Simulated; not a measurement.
# C₃H₉GeNO: a spread of methods and bases

How do the results and run time of C₃H₉GeNO respond when the settings are drawn wide?

Method: the settings change from run to run; program: unnamed code, Gaussian basis.

## 1. The relaxed structure

The geometry comes from an earlier relaxation with PBE0-D4 in a triple-zeta def2 set; it is a stationary point, not always the lowest conformer.

SMILES `CC(C)[O][Ge][NH2]`, 15 atoms, charge 0, spin multiplicity 1.

Atoms are counted from 1 here; the program's logs count them from 0.

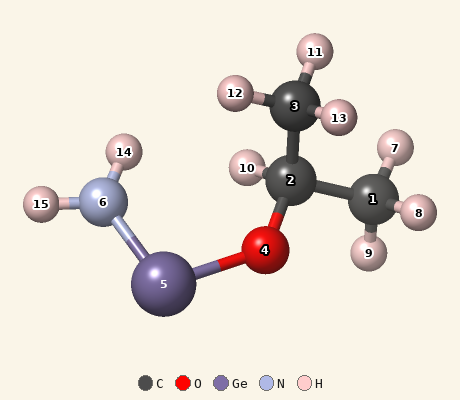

The geometry (carbon dark grey, oxygen red, germanium purple, nitrogen light blue, hydrogen pink); atoms are numbered from 1 in the order of the file.

## 2. r2SCAN0/cc-pVDZ

Set apart from the defaults: the search for lower states set to light.

Contents of in.yaml:

```yaml
crystal:
  periodic: [false, false, false]
  atoms:
    - {symbol: C, position_ang: [-0.613394, -0.957180, 1.638116]}
    - {symbol: C, position_ang: [-0.149670, -0.234987, 0.389096]}
    - {symbol: C, position_ang: [0.523915, -1.176266, -0.593341]}
    - {symbol: O, position_ang: [0.746443, 0.783958, 0.781745]}
    - {symbol: Ge, position_ang: [1.112630, 2.340385, -0.022010]}
    - {symbol: N, position_ang: [0.040642, 2.215225, -1.499581]}
    - {symbol: H, position_ang: [-1.329331, -1.744791, 1.389777]}
    - {symbol: H, position_ang: [0.241294, -1.410367, 2.146199]}
    - {symbol: H, position_ang: [-1.089690, -0.258410, 2.327947]}
    - {symbol: H, position_ang: [-1.033744, 0.211187, -0.092594]}
    - {symbol: H, position_ang: [-0.159289, -1.970736, -0.904638]}
    - {symbol: H, position_ang: [0.857441, -0.640270, -1.484771]}
    - {symbol: H, position_ang: [1.398270, -1.635517, -0.125469]}
    - {symbol: H, position_ang: [-0.563930, 1.451963, -1.760910]}
    - {symbol: H, position_ang: [-0.003488, 2.975006, -2.160164]}
basis:
  gaussian: {orbitals: cc-pVDZ}
hamiltonian: {xc: {name: r2SCAN0}}
scf: {lower_state_search: light}
```

Command:

```console
dft run in.yaml --threads 4 --pin off --events-out ev --progress --plain --max-ram 11315MiB
```

The log of the run:

```text
Functional definition: r2SCAN0
  name "r2SCAN0"
  cite "Bursch, Neugebauer, Ehlert & Grimme, J. Chem. Phys. 156, 134105 (2022) doi:10.1063/5.0086040"
  cite "Furness, Kaplan, Ning, Perdew & Sun, J. Phys. Chem. Lett. 11, 8208 (2020) doi:10.1021/acs.jpclett.0c02405"
  cite "Furness, Kaplan, Ning, Perdew & Sun, J. Phys. Chem. Lett. 11, 9248 (2020) doi:10.1021/acs.jpclett.0c03077"
  parent r2scan
  parameter a = 0.25
  parameter k0 = 0.174
  parameter k1 = 0.065
  parameter a1 = 4.9479
  exchange = (1 - a)*r2scan_x(k0 = k0, k1 = k1, a1 = a1) + a*exact_x
  correlation = r2scan_c
1370 factors; integrals over basis functions are off by at most 1.2e-3 eV
mean field evaluation 1: about -63296.4033 eV, gradient 7.3e1 eV
mean field evaluation 2: about -63282.3529 eV, gradient 1.0e2 eV
mean field evaluation 4: about -63307.8917 eV, gradient 4.1e0 eV
mean field evaluation 8: about -63308.1442 eV, gradient 5.2e-1 eV
mean field evaluation 16: about -63308.1450 eV, gradient 7.2e-5 eV
mean field -63308.14496586 eV, -2326.5314156933 hartree, gradient 7.3e-5 eV, S^2 0.000000; 0 other end points of the search recorded, 0 dependent functions left out
reference -63308.14497502 eV, -2326.5314160302 hartree; 37, 37 occupied and 105, 105 virtual orbitals, 1370 factors
Total energy: -63308.14497502 eV, -2326.5314160302 hartree
```

Run time: 3.8 s. Hardware: 4 threads of Arm Neoverse V2, shared host; peak memory 0.43 GiB.

## 3. PBE0/6-31G*

Set apart from the defaults: the search for lower states set to off.

Edit in.yaml of step 2 so:

```diff
@@ -19,4 +19,4 @@
 basis:
-  gaussian: {orbitals: cc-pVDZ}
-hamiltonian: {xc: {name: r2SCAN0}}
-scf: {lower_state_search: light}
+  gaussian: {orbitals: "6-31G*"}
+hamiltonian: {xc: {name: PBE0}}
+scf: {lower_state_search: off}
```

The command is unchanged.

The log of the run (excerpt; [...] marks lines left out):

```text
Functional definition: PBE0
  name "PBE0"
  cite "Adamo & Barone, J. Chem. Phys. 110, 6158 (1999) doi:10.1063/1.478522"
  cite "Perdew, Burke & Ernzerhof, Phys. Rev. Lett. 77, 3865 (1996) doi:10.1103/PhysRevLett.77.3865"
  parent pbe
[...]
1293 factors; integrals over basis functions are off by at most 6.5e-4 eV
[...]
mean field -63291.34070392 eV, -2325.9138704575 hartree, gradient 5.0e-6 eV, S^2 0.000000; 0 other end points of the search recorded, 0 dependent functions left out
reference -63291.34072920 eV, -2325.9138713865 hartree; 37, 37 occupied and 91, 91 virtual orbitals, 1293 factors
Total energy: -63291.34072920 eV, -2325.9138713865 hartree
Checks for a lower state left out: stability, starts, cluster_reference, orbital_swaps, neighbouring_geometries, increment
```

Run time: 1.2 s. Hardware: 4 threads of Arm Neoverse V2, shared host; peak memory 0.26 GiB.

## 4. rPW86-PBE/pcseg-2

Options: charge +1, multiplicity 2, atoms shaken by 0.03 Å, D3(BJ) dispersion, relativity set to none.

Contents of in.yaml:

```yaml
crystal:
  periodic: [false, false, false]
  atoms:
    - {symbol: C, position_ang: [-0.602904, -0.983450, 1.658054]}
    - {symbol: C, position_ang: [-0.126621, -0.193043, 0.365518]}
    - {symbol: C, position_ang: [0.515291, -1.219394, -0.608064]}
    - {symbol: O, position_ang: [0.702386, 0.771505, 0.797140]}
    - {symbol: Ge, position_ang: [1.116908, 2.328136, 0.030066]}
    - {symbol: N, position_ang: [0.032577, 2.217610, -1.479652]}
    - {symbol: H, position_ang: [-1.325362, -1.724159, 1.404717]}
    - {symbol: H, position_ang: [0.259903, -1.396706, 2.109522]}
    - {symbol: H, position_ang: [-1.116526, -0.212151, 2.330072]}
    - {symbol: H, position_ang: [-1.015978, 0.207376, -0.053741]}
    - {symbol: H, position_ang: [-0.173714, -1.978888, -0.924248]}
    - {symbol: H, position_ang: [0.868366, -0.654046, -1.511599]}
    - {symbol: H, position_ang: [1.410213, -1.648611, -0.158466]}
    - {symbol: H, position_ang: [-0.611386, 1.422684, -1.730933]}
    - {symbol: H, position_ang: [-0.026161, 2.927056, -2.165513]}
basis:
  gaussian: {orbitals: pcseg-2}
total_charge: 1
magnetization: {spin_polarized: true, initial_magnetization: 1}
hamiltonian: {xc: {name: rPW86-PBE}, dispersion: d3bj, pseudopotentials: {relativity: none}}
```

Same command.

The log of the run:

```text
Functional definition: rPW86-PBE
  name "rPW86-PBE"
  cite "Murray, Lee & Langreth, J. Chem. Theory Comput. 5, 2754 (2009) doi:10.1021/ct900365q"
  cite "Perdew, Burke & Ernzerhof, Phys. Rev. Lett. 77, 3865 (1996) doi:10.1103/PhysRevLett.77.3865"
  parent pbe
  exchange = rpw86_x
  correlation = pbe_c
1626 factors; their error is unknown
mean field evaluation 1: about -63297.1479 eV, gradient 1.1e2 eV
mean field evaluation 2: about -62961.9621 eV, gradient 2.6e2 eV
mean field evaluation 4: about -63310.6196 eV, gradient 8.6e1 eV
mean field evaluation 8: about -63345.0033 eV, gradient 1.2e1 eV
mean field evaluation 16: about -63345.7467 eV, gradient 4.0e-1 eV
mean field evaluation 32: about -63345.7471 eV, gradient 3.7e-4 eV
mean field evaluation 64: about -63345.0924 eV, gradient 2.5e0 eV
mean field -63345.74711781 eV, -2327.9132692899 hartree, gradient 2.5e-5 eV, S^2 0.754981; 6 other end points of the search recorded, 0 dependent functions left out
reference -63345.74725764 eV, -2327.9132744285 hartree; 37, 36 occupied and 282, 283 virtual orbitals, 1626 factors
Total energy: -63346.10433834 eV, -2327.9263969023 hartree
```

It took 31 s on 4 threads of Arm Neoverse V2, shared host; peak memory 0.94 GiB.

⟨S²⟩ 0.755.

## 5. r2SCAN/def2-TZVPD

Set apart from the defaults: relativity set to none.

Contents of in.yaml:

```yaml
crystal:
  periodic: [false, false, false]
  atoms:
    - {symbol: C, position_ang: [-0.613394, -0.957180, 1.638116]}
    - {symbol: C, position_ang: [-0.149670, -0.234987, 0.389096]}
    - {symbol: C, position_ang: [0.523915, -1.176266, -0.593341]}
    - {symbol: O, position_ang: [0.746443, 0.783958, 0.781745]}
    - {symbol: Ge, position_ang: [1.112630, 2.340385, -0.022010]}
    - {symbol: N, position_ang: [0.040642, 2.215225, -1.499581]}
    - {symbol: H, position_ang: [-1.329331, -1.744791, 1.389777]}
    - {symbol: H, position_ang: [0.241294, -1.410367, 2.146199]}
    - {symbol: H, position_ang: [-1.089690, -0.258410, 2.327947]}
    - {symbol: H, position_ang: [-1.033744, 0.211187, -0.092594]}
    - {symbol: H, position_ang: [-0.159289, -1.970736, -0.904638]}
    - {symbol: H, position_ang: [0.857441, -0.640270, -1.484771]}
    - {symbol: H, position_ang: [1.398270, -1.635517, -0.125469]}
    - {symbol: H, position_ang: [-0.563930, 1.451963, -1.760910]}
    - {symbol: H, position_ang: [-0.003488, 2.975006, -2.160164]}
basis:
  gaussian: {orbitals: def2-TZVPD}
hamiltonian: {xc: {name: r2SCAN}, pseudopotentials: {relativity: none}}
```

Same command.

The log of the run:

```text
Functional definition: r2SCAN
  name "r2SCAN"
  cite "Furness, Kaplan, Ning, Perdew & Sun, J. Phys. Chem. Lett. 11, 8208 (2020) doi:10.1021/acs.jpclett.0c02405"
  cite "Furness, Kaplan, Ning, Perdew & Sun, J. Phys. Chem. Lett. 11, 9248 (2020) doi:10.1021/acs.jpclett.0c03077"
  parent r2scan
  parameter k0 = 0.174
  parameter k1 = 0.065
  parameter a1 = 4.9479
  exchange = r2scan_x(k0 = k0, k1 = k1, a1 = a1)
  correlation = r2scan_c
1717 factors; their error is unknown
mean field evaluation 1: about -63290.7062 eV, gradient 1.0e2 eV
mean field evaluation 2: about -63211.6379 eV, gradient 2.0e2 eV
mean field evaluation 4: about -63311.9111 eV, gradient 2.4e1 eV
mean field evaluation 8: about -63312.9926 eV, gradient 2.9e-1 eV
mean field evaluation 16: about -63312.9436 eV, gradient 2.3e-3 eV
mean field -63312.94363978 eV, -2326.7077637074 hartree, gradient 2.0e-5 eV, S^2 0.000000; 0 other end points of the search recorded, 0 dependent functions left out
reference -63312.94365737 eV, -2326.7077643538 hartree; 37, 37 occupied and 286, 286 virtual orbitals, 1717 factors
Total energy: -63312.94365737 eV, -2326.7077643538 hartree
```

Run time: 8 s. Hardware: 4 threads of Arm Neoverse V2, shared host; peak memory 0.6 GiB.

## 6. LC-wPBE/aug-pcseg-2

Options: a grid of angular degree 23.

Edit in.yaml of step 5 so:

```diff
@@ -19,3 +19,4 @@
 basis:
-  gaussian: {orbitals: def2-TZVPD}
-hamiltonian: {xc: {name: r2SCAN}, pseudopotentials: {relativity: none}}
+  gaussian: {orbitals: aug-pcseg-2, final_grid: {core_spheres: 8, valence_spheres: 7, degree: 23}}
+hamiltonian: {xc: {name: LC-wPBE}}
+output: {forces: true}
```

Launched as before.

The log of the run (excerpt; [...] marks lines left out):

```text
Functional definition: LC-wPBE
  name "LC-wPBE"
  cite "Vydrov & Scuseria, J. Chem. Phys. 125, 234109 (2006) doi:10.1063/1.2409292"
  cite "Heyd & Scuseria, J. Chem. Phys. 120, 7274 (2004) doi:10.1063/1.1668634"
  cite "Ernzerhof & Perdew, J. Chem. Phys. 109, 3313 (1998) doi:10.1063/1.476928"
  cite "Perdew, Burke & Ernzerhof, Phys. Rev. Lett. 77, 3865 (1996) doi:10.1103/PhysRevLett.77.3865"
  parent pbe
[...]
1973 factors; their error is unknown
1121 factors; integrals over basis functions are off by at most 3.6e-5 eV
[...]
mean field -63306.70879519 eV, -2326.4786373950 hartree, gradient 6.7e-5 eV, S^2 0.000000; 0 other end points of the search recorded, 0 dependent functions left out
[...]
reference -63306.70879520 eV, -2326.4786373953 hartree; 37, 37 occupied and 459, 459 virtual orbitals, 1973 factors
Total energy: -63306.70879520 eV, -2326.4786373953 hartree
[...]
Atom 5 at     0.040642     2.215225    -1.499581 Å, force     0.088002     0.002453     0.163574 eV/Å
Atom 6 at    -1.329331    -1.744791     1.389777 Å, force     0.056671     0.059605     0.013366 eV/Å
Atom 7 at     0.241294    -1.410367     2.146199 Å, force    -0.065653     0.038708    -0.043665 eV/Å
Atom 8 at    -1.089690    -0.258410     2.327947 Å, force     0.034770    -0.050989    -0.053101 eV/Å
Atom 9 at    -1.033744     0.211187    -0.092594 Å, force     0.101368    -0.028161     0.064644 eV/Å
Atom 10 at    -0.159289    -1.970736    -0.904638 Å, force     0.048207     0.065768     0.030039 eV/Å
Atom 11 at     0.857441    -0.640270    -1.484771 Å, force    -0.022668    -0.041420     0.065747 eV/Å
Atom 12 at     1.398270    -1.635517    -0.125469 Å, force    -0.069803     0.035932    -0.034019 eV/Å
Atom 13 at    -0.563930     1.451963    -1.760910 Å, force     0.073365     0.069111     0.033652 eV/Å
Atom 14 at    -0.003488     2.975006    -2.160164 Å, force     0.017244    -0.038686     0.053433 eV/Å
Dipole moment:    -0.279423    -0.053550    -0.361329 e Å
```

Run time: 15 s. Hardware: 4 threads of Arm Neoverse V2, shared host; peak memory 2.7 GiB.

Largest force 0.376 eV/Å, dipole 2.21 D.

(Part 1 of 2 ends here.)
